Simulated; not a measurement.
# MgF2 (P4_2/mnm): Mg_i (4-fold void), q = 0

How does the lattice of MgF2 (P4_2/mnm) respond to Mg_i (4-fold void) at charge 0, and which states lie at the filling edge? The model is a cell of 72 host atoms with 1 Mg put in.

Program: an electronic-structure code. Level of theory: plane-wave PAW DFT, PBEsol; relaxation and single points of a defect supercell. Results are calculated unless marked as measured.

**1. Set-up**

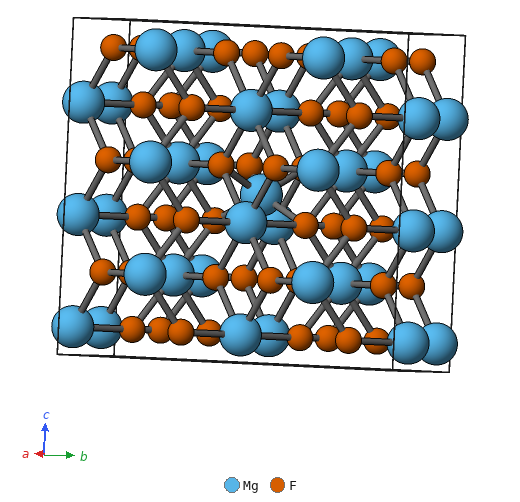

The cell as given, slightly off an axis (magnesium blue, fluorine orange). Some periodic images of atoms are drawn too.

The cell holds 73 atoms: 25 Mg and 48 F. Its edges and angles: a = 9.279 Å, b = 9.279 Å, c = 9.191 Å, α = 90.0°, β = 90.0°, γ = 90.0°. It derives from MgF2 (space group P4_2/mnm). Nearest the centre at fractional (0.000, 0.250, 0.250): Mg73 at 0.00 Å, F6 at 1.84 Å, F45 at 1.84 Å, F40 at 1.84 Å, F11 at 1.84 Å, Mg26 at 2.44 Å, Mg8 at 2.44 Å, Mg37 at 2.44 Å.

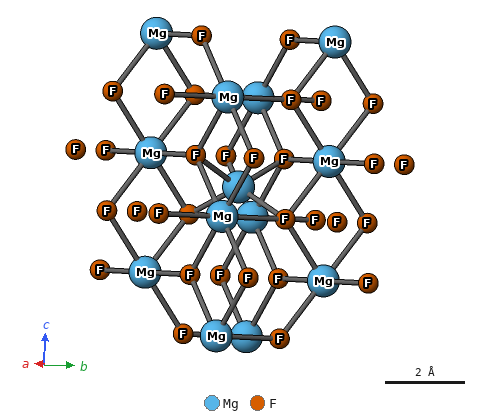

The atoms within 5 Å of the centre. Bonds to atoms that aren't drawn are left out.

As a file:

```xyz
73
Lattice="9.2787 0.0000 0.0000 0.0000 9.2787 0.0000 0.0000 0.0000 9.1909" Properties=species:S:1:pos:R:3 pbc="T T T"
Mg    2.3197    2.3197    1.5318
Mg    0.0000    0.0000    0.0000
F     3.2315    3.2315    0.0000
F     3.7276    0.9118    1.5318
F     1.4079    1.4079    0.0000
F     0.9118    3.7276    1.5318
Mg    2.3197    2.3197    4.5955
Mg    0.0000    0.0000    3.0636
F     3.2315    3.2315    3.0636
F     3.7276    0.9118    4.5955
F     1.4079    1.4079    3.0636
F     0.9118    3.7276    4.5955
Mg    2.3197    2.3197    7.6591
Mg    0.0000    0.0000    6.1273
F     3.2315    3.2315    6.1273
F     3.7276    0.9118    7.6591
F     1.4079    1.4079    6.1273
F     0.9118    3.7276    7.6591
Mg    2.3197    6.9591    1.5318
Mg    0.0000    4.6394    0.0000
F     3.2315    7.8709    0.0000
F     3.7276    5.5512    1.5318
F     1.4079    6.0472    0.0000
F     0.9118    8.3669    1.5318
Mg    2.3197    6.9591    4.5955
Mg    0.0000    4.6394    3.0636
F     3.2315    7.8709    3.0636
F     3.7276    5.5512    4.5955
F     1.4079    6.0472    3.0636
F     0.9118    8.3669    4.5955
Mg    2.3197    6.9591    7.6591
Mg    0.0000    4.6394    6.1273
F     3.2315    7.8709    6.1273
F     3.7276    5.5512    7.6591
F     1.4079    6.0472    6.1273
F     0.9118    8.3669    7.6591
Mg    6.9591    2.3197    1.5318
Mg    4.6394    0.0000    0.0000
F     7.8709    3.2315    0.0000
F     8.3669    0.9118    1.5318
F     6.0472    1.4079    0.0000
F     5.5512    3.7276    1.5318
Mg    6.9591    2.3197    4.5955
Mg    4.6394    0.0000    3.0636
F     7.8709    3.2315    3.0636
F     8.3669    0.9118    4.5955
F     6.0472    1.4079    3.0636
F     5.5512    3.7276    4.5955
Mg    6.9591    2.3197    7.6591
Mg    4.6394    0.0000    6.1273
F     7.8709    3.2315    6.1273
F     8.3669    0.9118    7.6591
F     6.0472    1.4079    6.1273
F     5.5512    3.7276    7.6591
Mg    6.9591    6.9591    1.5318
Mg    4.6394    4.6394    0.0000
F     7.8709    7.8709    0.0000
F     8.3669    5.5512    1.5318
F     6.0472    6.0472    0.0000
F     5.5512    8.3669    1.5318
Mg    6.9591    6.9591    4.5955
Mg    4.6394    4.6394    3.0636
F     7.8709    7.8709    3.0636
F     8.3669    5.5512    4.5955
F     6.0472    6.0472    3.0636
F     5.5512    8.3669    4.5955
Mg    6.9591    6.9591    7.6591
Mg    4.6394    4.6394    6.1273
F     7.8709    7.8709    6.1273
F     8.3669    5.5512    7.6591
F     6.0472    6.0472    6.1273
F     5.5512    8.3669    7.6591
Mg    0.0000    2.3197    2.2977
```

The host's dielectric constants go in as inputs: (2.03, 2.03, 2.06) for the electrons alone, (5.73, 5.73, 4.84) with the ions, from a response run on this crystal (DFPT, PBEsol) at that run's own cell.

The cell's shortest repeat is 9.2 Å.

**2. Relaxation, PBEsol**

Random displacements of about 0.05 Å break the site symmetry at the start, so that the relaxation can reach a distorted minimum if there is one. Forces are taken at one point at (¼, ¼, ¼).

q0.relax/input.yaml reads:

```yaml
crystal:
  lattice:
    - [4.63936861, 0.0, 0.0]
    - [0.0, 4.63936861, 0.0]
    - [0.0, 0.0, 3.06364118]
  atoms:
    - { symbol: Mg, position: [0.5, 0.5, 0.5] }
    - { symbol: Mg, position: [0.0, 0.0, 0.0] }
    - { symbol: F, position: [0.69653738, 0.69653738, 0.0] }
    - { symbol: F, position: [0.80346262, 0.19653738, 0.5] }
    - { symbol: F, position: [0.30346262, 0.30346262, 0.0] }
    - { symbol: F, position: [0.19653738, 0.80346262, 0.5] }
  supercell: [2, 2, 3]
  defects: [{ interstitial: { symbol: Mg, position: [0.0, 0.25, 0.25] } }]
basis:
  ecutwfc: 420
  xc_grid: 2
hamiltonian:
  xc: pbesol
  pseudopotentials: { kind: paw, paw: { folder: soft_1 }, xc_functional: pbe }
kpoints:
  mp_grid: { grid: [1, 1, 1], shift: [0.25, 0.25, 0.25] }
scf:
  occupations: { method: fixed }
  max_iter: 60
output:
  forces: true
  charged_corrections: { epsilon: [2.03, 2.03, 2.06], static_epsilon: [5.73, 5.73, 4.84] }
relax:
  f_tol: 0.02
  max_steps: 80
  random_displacement: { amplitude: 0.05, seed: 7788 }
checkpoint:
  write: "../q0.relax.run"
  compress: false
  write_wavefunctions: true
  write_every: 100000
```

The run is started by

```console
$ dft run input.yaml --threads 8 --pin off --max-ram 15073MiB --backend cpu --events-out ev --progress --plain --runs-dir out
```

Numbers of over 12 decimals in the logs are rounded to 6 here.

Log:

```text
[... repeated set-up lines and file paths are left out, and long positions are rounded to six places ...]
Engine: dft, aarch64-unknown-linux-gnu
Pseudopotentials: kind: paw
Pseudopotential: Mg, paw, valence charge 10, recommended cutoff 420 eV (normal), soft_1/Mg.paw
Pseudopotential: F, paw, valence charge 7, recommended cutoff 420 eV (normal), soft_1/F.paw
Functional definition: PBEsol
  exchange = pbesol_x
  correlation = pbesol_c
Crystal: 73 atoms, lattice volume = 791.292 Å³
Basis set: ecut = 420 eV, 15483 PW (Γ), exchange–correlation on 128×128×128 points (8 copies of the dense FFT grid, shifted against one another)
Bands: 366, of which v1, the nominal top of the filled ones, is band 293 counted from 1 (292 counted from 0)
Symmetry: 1 space group operations
k-points: 1
Non-local potential: Mg, projectors of the file, l = 0: 3, l = 1: 2, l = 2: 1
Non-local potential: F, projectors of the file, l = 0: 2, l = 1: 2, l = 2: 1
PAW form: soft (Blöchl's): semilocal exchange-correlation on the pseudo side does not see the compensation charge
PAW frozen core: Mg, regenerated for the run's functional, and the local potential with it (the file was generated under x = pbe(κ = 0.804, μ = 0.219515), c = pbe(β = 0.066725))
PAW frozen core: F, regenerated for the run's functional, and the local potential with it (the file was generated under x = pbe(κ = 0.804, μ = 0.219515), c = pbe(β = 0.066725))
PAW one-centre angular grid: Mg, 110 points (default); XC on 64 Gauss nodes
PAW one-centre angular grid: F, 110 points (default); XC on 64 Gauss nodes
Initial density: superposition of atomic densities (chi_scale 0.1, normalization cell, long waves kept (reshape's long-wave potential 0.60 eV rms))
Initial wavefunctions: pseudopotential atomic-orbital guess
Functional: x = pbesol(κ = 0.804, μ = 0.123457), c = pbesol(β = 0.046)
SCF iter   1: F=—  HF=-86364.592799 eV  |F-HF|=—  |Δ(HF+E_count)|=         —  Δρ=1.21e-1  dr2=8.62e1  ethr=3.10e-3  ⟨swp⟩=5.0  Hψ=1235  notcnv=0  defer=70
preconditioner: auto → Resta (q_TF=auto, 2.595 Å⁻¹)  ε∞=3.1  [insulator: Δε(μ)=1.984 eV  Ē_g=17.857 eV  n_scr=250 (ndim 8)  ℏωp=25.7 eV  f_vac=0.004  ε∞_Penn≈3.1]
SCF iter   2: F=—  HF=-86338.636852 eV  |F-HF|=—  |Δ(HF+E_count)|=    2.60e1  Δρ=4.90e-2  dr2=1.70e1  ethr=3.10e-3  ⟨swp⟩=3.0  Hψ=697  notcnv=0  defer=70
SCF iter   3: F=—  HF=-86335.250668 eV  |F-HF|=—  |Δ(HF+E_count)|=    3.39e0  Δρ=1.91e-2  dr2=3.12e0  ethr=2.91e-3  ⟨swp⟩=3.0  Hψ=666  notcnv=0  defer=66
SCF iter   4: F=—  HF=-86334.491754 eV  |F-HF|=—  |Δ(HF+E_count)|=   7.59e-1  Δρ=4.46e-3  dr2=1.99e-1  ethr=5.33e-4  ⟨swp⟩=2.0  Hψ=688  notcnv=0  defer=69
SCF iter   5: F=—  HF=-86334.477717 eV  |F-HF|=—  |Δ(HF+E_count)|=   1.40e-2  Δρ=1.52e-3  dr2=1.27e-2  ethr=3.39e-5  ⟨swp⟩=2.0  Hψ=443  notcnv=0  defer=71
SCF iter   6: F=—  HF=-86334.486623 eV  |F-HF|=—  |Δ(HF+E_count)|=   8.91e-3  Δρ=1.11e-3  dr2=5.37e-3  ethr=2.16e-6  ⟨swp⟩=2.0  Hψ=495  notcnv=0  defer=71
SCF iter   7: F=—  HF=-86334.487758 eV  |F-HF|=—  |Δ(HF+E_count)|=   1.13e-3  Δρ=1.68e-4  dr2=1.53e-4  ethr=9.17e-7  ⟨swp⟩=2.0  Hψ=557  notcnv=0  defer=71
SCF iter   8: F=—  HF=-86334.487925 eV  |F-HF|=—  |Δ(HF+E_count)|=   1.67e-4  Δρ=4.44e-5  dr2=1.41e-5  ethr=2.62e-8  ⟨swp⟩=2.0  Hψ=544  notcnv=0  defer=71
SCF iter   9: F=-86334.487942 eV  HF=-86334.487943 eV  |F-HF|=9.07e-7  |Δ(HF+E_count)|=   1.80e-5  Δρ=2.18e-5  dr2=2.18e-6  ethr=1.71e-9  ⟨swp⟩=4.0  Hψ=1091  notcnv=0
SCF 1 converged in 9 iterations: F = -86334.487942 eV  dr2 = 2.18e-6
  greatest PAW one-centre occupation: 1.000 electrons in one spin orbital (limit 2), on the Mg atom at site 72 (counted from 0), in its partial waves of l = 1
relax step   1: F+E_penalty+E_count = -86334.48794247 eV  Δ(F+E_penalty+E_count) = +0.000e0 eV  max|allowed force component| = 2.987e0 eV/Å  Δτ_max = 0.0000 Å  (9 SCF iters, dr2 threshold 1.00e-5 eV, accepted)
[... the SCF cycles and remarks between the steps are left out from here to the last step ...]
relax step   2: F+E_penalty+E_count = -86335.89900365 eV  Δ(F+E_penalty+E_count) = -1.411e0 eV  max|allowed force component| = 1.981e0 eV/Å  Δτ_max = 0.0900 Å  (5 SCF iters, dr2 threshold 1.00e-4 eV, accepted)
relax step   3: F+E_penalty+E_count = -86337.18990124 eV  Δ(F+E_penalty+E_count) = -1.291e0 eV  max|allowed force component| = 2.839e-1 eV/Å  Δτ_max = 0.2000 Å  (6 SCF iters, dr2 threshold 1.00e-4 eV, accepted)
relax step   4: F+E_penalty+E_count = -86337.20077267 eV  Δ(F+E_penalty+E_count) = -1.087e-2 eV  max|allowed force component| = 2.414e-1 eV/Å  Δτ_max = 0.2000 Å  (7 SCF iters, dr2 threshold 5.04e-6 eV, accepted)
relax step   5: F+E_penalty+E_count = -86337.20836610 eV  Δ(F+E_penalty+E_count) = -7.593e-3 eV  max|allowed force component| = 2.572e-1 eV/Å  Δτ_max = 0.2000 Å  (8 SCF iters, dr2 threshold 3.64e-6 eV, accepted)
relax step   6: F+E_penalty+E_count = -86337.33617834 eV  Δ(F+E_penalty+E_count) = -1.278e-1 eV  max|allowed force component| = 1.590e-1 eV/Å  Δτ_max = 0.2000 Å  (6 SCF iters, dr2 threshold 4.78e-5 eV, accepted)
relax step   7: F+E_penalty+E_count = -86337.40394615 eV  Δ(F+E_penalty+E_count) = -6.777e-2 eV  max|allowed force component| = 1.460e-1 eV/Å  Δτ_max = 0.2000 Å  (7 SCF iters, dr2 threshold 9.65e-6 eV, accepted)
relax step   8: F+E_penalty+E_count = -86337.39017352 eV  Δ(F+E_penalty+E_count) = +1.377e-2 eV  max|allowed force component| = 3.313e-1 eV/Å  Δτ_max = 0.0986 Å  (6 SCF iters, dr2 threshold 8.14e-6 eV, rejected (line search))
relax step   9: F+E_penalty+E_count = -86337.43301576 eV  Δ(F+E_penalty+E_count) = -2.907e-2 eV  max|allowed force component| = 7.049e-2 eV/Å  Δτ_max = 0.0480 Å  (7 SCF iters, accepted)
relax step  10: F+E_penalty+E_count = -86337.44145728 eV  Δ(F+E_penalty+E_count) = -8.442e-3 eV  max|allowed force component| = 2.471e-1 eV/Å  Δτ_max = 0.1000 Å  (7 SCF iters, dr2 threshold 1.16e-6 eV, accepted)
relax step  11: F+E_penalty+E_count = -86337.45549757 eV  Δ(F+E_penalty+E_count) = -1.404e-2 eV  max|allowed force component| = 6.653e-2 eV/Å  Δτ_max = 0.0292 Å  (5 SCF iters, dr2 threshold 1.42e-5 eV, accepted)
relax step  12: F+E_penalty+E_count = -86337.49404009 eV  Δ(F+E_penalty+E_count) = -3.854e-2 eV  max|allowed force component| = 2.332e-1 eV/Å  Δτ_max = 0.2000 Å  (9 SCF iters, accepted)
relax step  13: F+E_penalty+E_count = -86337.54942002 eV  Δ(F+E_penalty+E_count) = -5.538e-2 eV  max|allowed force component| = 2.367e-1 eV/Å  Δτ_max = 0.1968 Å  (7 SCF iters, dr2 threshold 3.94e-6 eV, accepted)
[...]
relax step  20: F+E_penalty+E_count = -86337.68098799 eV  Δ(F+E_penalty+E_count) = -1.180e-2 eV  max|allowed force component| = 2.847e-1 eV/Å  Δτ_max = 0.1447 Å  (6 SCF iters, dr2 threshold 2.07e-5 eV, accepted)
relax step  21: F+E_penalty+E_count = -86337.72428726 eV  Δ(F+E_penalty+E_count) = -4.330e-2 eV  max|allowed force component| = 1.858e-1 eV/Å  Δτ_max = 0.2000 Å  (6 SCF iters, dr2 threshold 8.11e-5 eV, accepted)
relax step  22: F+E_penalty+E_count = -86337.74220695 eV  Δ(F+E_penalty+E_count) = -1.792e-2 eV  max|allowed force component| = 1.336e-1 eV/Å  Δτ_max = 0.0573 Å  (5 SCF iters, dr2 threshold 1.47e-5 eV, accepted)
relax step  23: F+E_penalty+E_count = -86337.74974673 eV  Δ(F+E_penalty+E_count) = -7.540e-3 eV  max|allowed force component| = 8.862e-2 eV/Å  Δτ_max = 0.0304 Å  (5 SCF iters, dr2 threshold 7.59e-6 eV, accepted)
relax step  24: F+E_penalty+E_count = -86337.75243977 eV  Δ(F+E_penalty+E_count) = -2.693e-3 eV  max|allowed force component| = 1.504e-1 eV/Å  Δτ_max = 0.1680 Å  (7 SCF iters, dr2 threshold 3.46e-6 eV, accepted)
relax step  25: F+E_penalty+E_count = -86337.76870798 eV  Δ(F+E_penalty+E_count) = -1.627e-2 eV  max|allowed force component| = 8.392e-2 eV/Å  Δτ_max = 0.0367 Å  (5 SCF iters, dr2 threshold 9.96e-6 eV, accepted)
relax step  26: F+E_penalty+E_count = -86337.79206930 eV  Δ(F+E_penalty+E_count) = -2.336e-2 eV  max|allowed force component| = 1.175e-1 eV/Å  Δτ_max = 0.2000 Å  (7 SCF iters, dr2 threshold 2.19e-6 eV, accepted)
relax step  27: F+E_penalty+E_count = -86337.80180435 eV  Δ(F+E_penalty+E_count) = -9.735e-3 eV  max|allowed force component| = 2.139e-1 eV/Å  Δτ_max = 0.1951 Å  (7 SCF iters, dr2 threshold 4.30e-6 eV, accepted)
relax step  28: F+E_penalty+E_count = -86337.78311678 eV  Δ(F+E_penalty+E_count) = +1.869e-2 eV  max|allowed force component| = 4.462e-1 eV/Å  Δτ_max = 0.2000 Å  (5 SCF iters, dr2 threshold 4.58e-5 eV, rejected (line search))
relax step  29: F+E_penalty+E_count = -86337.83486521 eV  Δ(F+E_penalty+E_count) = -3.306e-2 eV  max|allowed force component| = 1.399e-1 eV/Å  Δτ_max = 0.0962 Å  (8 SCF iters, accepted)
relax step  30: F+E_penalty+E_count = -86337.84443639 eV  Δ(F+E_penalty+E_count) = -9.571e-3 eV  max|allowed force component| = 5.522e-2 eV/Å  Δτ_max = 0.1000 Å  (5 SCF iters, dr2 threshold 8.36e-6 eV, accepted)
relax step  31: F+E_penalty+E_count = -86337.84812492 eV  Δ(F+E_penalty+E_count) = -3.689e-3 eV  max|allowed force component| = 1.163e-1 eV/Å  Δτ_max = 0.1073 Å  (7 SCF iters, dr2 threshold 4.75e-7 eV, accepted)
relax step  32: F+E_penalty+E_count = -86337.85182352 eV  Δ(F+E_penalty+E_count) = -3.699e-3 eV  max|allowed force component| = 8.069e-2 eV/Å  Δτ_max = 0.0448 Å  (5 SCF iters, dr2 threshold 2.11e-6 eV, accepted)
relax step  33: F+E_penalty+E_count = -86337.85195395 eV  Δ(F+E_penalty+E_count) = -1.304e-4 eV  max|allowed force component| = 7.867e-2 eV/Å  Δτ_max = 0.1098 Å  (6 SCF iters, dr2 threshold 3.13e-6 eV, accepted)
relax step  34: F+E_penalty+E_count = -86337.85515781 eV  Δ(F+E_penalty+E_count) = -3.204e-3 eV  max|allowed force component| = 4.125e-2 eV/Å  Δτ_max = 0.0284 Å  (5 SCF iters, dr2 threshold 2.98e-6 eV, accepted)
relax step  35: F+E_penalty+E_count = -86337.85614922 eV  Δ(F+E_penalty+E_count) = -9.914e-4 eV  max|allowed force component| = 3.170e-2 eV/Å  Δτ_max = 0.0305 Å  (6 SCF iters, dr2 threshold 4.68e-7 eV, accepted)
SCF iter   1: F=—  HF=-86337.854867 eV  |F-HF|=—  |Δ(HF+E_count)|=         —  Δρ=7.52e-4  dr2=2.25e-3  ethr=4.57e-6  ⟨swp⟩=5.0  Hψ=650  notcnv=0  defer=71
SCF iter   2: F=—  HF=-86337.854507 eV  |F-HF|=—  |Δ(HF+E_count)|=   3.60e-4  Δρ=3.83e-4  dr2=5.31e-4  ethr=3.84e-7  ⟨swp⟩=2.0  Hψ=587  notcnv=0  defer=71
SCF iter   3: F=—  HF=-86337.854452 eV  |F-HF|=—  |Δ(HF+E_count)|=   5.45e-5  Δρ=7.53e-5  dr2=2.55e-5  ethr=9.06e-8  ⟨swp⟩=2.0  Hψ=568  notcnv=0  defer=67
SCF iter   4: F=—  HF=-86337.856416 eV  |F-HF|=—  |Δ(HF+E_count)|=   1.96e-3  Δρ=2.55e-5  dr2=2.80e-6  ethr=4.35e-9  ⟨swp⟩=2.0  Hψ=590  notcnv=0  defer=66
SCF iter   5: F=—  HF=-86337.856416 eV  |F-HF|=—  |Δ(HF+E_count)|=   1.46e-7  Δρ=6.07e-6  dr2=2.01e-7  ethr=4.77e-10  ⟨swp⟩=2.0  Hψ=502  notcnv=0  defer=66
SCF iter   6: F=-86337.856416 eV  HF=-86337.856417 eV  |F-HF|=2.11e-8  |Δ(HF+E_count)|=   6.77e-8  Δρ=2.59e-6  dr2=3.38e-8  ethr=1.71e-11  ⟨swp⟩=4.0  Hψ=1197  notcnv=0
SCF 36 converged in 6 iterations: F = -86337.856416 eV  dr2 = 3.38e-8
relax step  36: F+E_penalty+E_count = -86337.85641648 eV  Δ(F+E_penalty+E_count) = -2.673e-4 eV  max|allowed force component| = 9.491e-3 eV/Å  Δτ_max = 0.0156 Å  (6 SCF iters, accepted)
NSCF: frozen V_eff on 1 k-points
the band table was solved once a step of the walk had ended and its energy, with any forces and stress, was formed, with the checks that follow a solve (1465 applications of the Hamiltonian). They found nothing against the state; [...]
SCF converged after 6 iterations
Free energy (F): -86337.856416 eV
Harris-Foulkes:  -86337.856417 eV  (|F-HF|=2.11e-8)
Internal energy: -86337.856416 eV  (E = F + TS)
E sigma→0 (E₀):  -86337.856416 eV
Fermi energy:    8.161052 eV
--- Per-component energies (eV) ---
  E_band       = -10091.291344
  E_kinetic    = 11334.955029
  E_local      = -67495.948104  (includes V_loc(G=0)·N_el)
  E_nonlocal   = 9086.060073
  E_hartree    = 23569.905362
  E_xc         = -4339.717204
  E_vxc        = -5606.042387  (∫ρ·V_xc dr)
  E_paw        = -16763.110295  (= ΣΔE_a)
  E_vpaw       = -4550.153256  (= ΣTr[D̂ρ^β])
  E_aug_tail   = 0.029150  (compensation charges beyond the density's cutoff)
  E_ewald      = -41733.539234
  E_core_change = 3.508806  (= ΣΔE_core)
  E_smearing   = -0.000000  (= −TS)
  E_closure    = -0.000000  (closes the sum)
  Σ components = -86337.856416   (vs F -86337.856416, Δ=0.00e0)
--- Forces (eV/Å), atoms counted from 1 ---
  atom   1  Mg     0.00263904     0.00021014    -0.00344428
  atom   2  Mg    -0.00369530     0.00110437    -0.00949099
  [... 3 atoms left out ...]
  atom   6  F     -0.00076323     0.00397739    -0.00099257
  [... 1 atom left out ...]
  atom   8  Mg     0.00522780    -0.00416970     0.00286113
  [... 2 atoms left out ...]
  atom  11  F      0.00111528     0.00311367     0.00104139
  atom  12  F     -0.00240958     0.00158615    -0.00050834
  [... 13 atoms left out ...]
  atom  26  Mg     0.00373194    -0.00410140     0.00041187
  [... 10 atoms left out ...]
  atom  37  Mg    -0.00168544    -0.00541530    -0.00133968
  [... 2 atoms left out ...]
  atom  40  F      0.00519792     0.00628493    -0.00007254
  [... 4 atoms left out ...]
  atom  45  F     -0.00371614     0.00882266     0.00003979
  [... 27 atoms left out ...]
  atom  73  Mg    -0.00482636    -0.00318241    -0.00002339
  max |Σ_I F_I| component: 9.88e-5 eV/Å
--- Band table (eV) ---
  k-point 0: bands = ["-68.2825", "-68.2544", "-68.2510", "-68.1926", [... 358 left out ...] "18.0333", "18.1003", "18.1526", "18.1912"]
--- Relaxed structure (36 steps of the walk, 33 accepted, 0 SCFs on fresh bases) ---
  F+E_penalty+E_count = -86337.85641648 eV   max|allowed force component| = 9.491e-3 eV/Å
  atoms:
    - { symbol: Mg, position: [0.252888, 0.266479, 0.167722] }
    - { symbol: Mg, position: [-0.001861, 0.004307, -0.001320] }
    [... 3 atoms left out ...]
    - { symbol: F, position: [0.116487, 0.438013, 0.152347] }
    [... 1 atom left out ...]
    - { symbol: Mg, position: [0.033252, -0.143462, 0.331939] }
    [... 2 atoms left out ...]
    - { symbol: F, position: [0.144271, 0.023743, 0.330491] }
    - { symbol: F, position: [0.116988, 0.438846, 0.512414] }
    [... 13 atoms left out ...]
    - { symbol: Mg, position: [0.010391, 0.494829, 0.332405] }
    [... 10 atoms left out ...]
    - { symbol: Mg, position: [0.739114, 0.250851, 0.160437] }
    [... 2 atoms left out ...]
    - { symbol: F, position: [0.895258, 0.103140, 0.163881] }
    [... 4 atoms left out ...]
    - { symbol: F, position: [0.847233, 0.342650, 0.332249] }
    [... 27 atoms left out ...]
    - { symbol: Mg, position: [0.009284, 0.176101, 0.332378] }
```

Wall time 4 min (8 threads of Arm Neoverse V1, shared host); peak memory 1.9 GiB; 30 min of CPU time.

(Part 1 of 2 ends here.)

[Logs are printed without paths, hosts, clocks, repeated set-up lines and the standing remarks that a program may print on its own settings, such as how far it seeks lower states.]

[Hosts, paths, dates, database ids (printed as entryN), source tags and the programs' standing remarks are cut or masked in the printed files.]

[A defect's name tells the site on which it was built; relaxed atoms can leave that site.]

[For some hosts the program warned that the k-mesh of the response run may be too coarse for force constants and the static dielectric constant; such warnings are not shown here.]
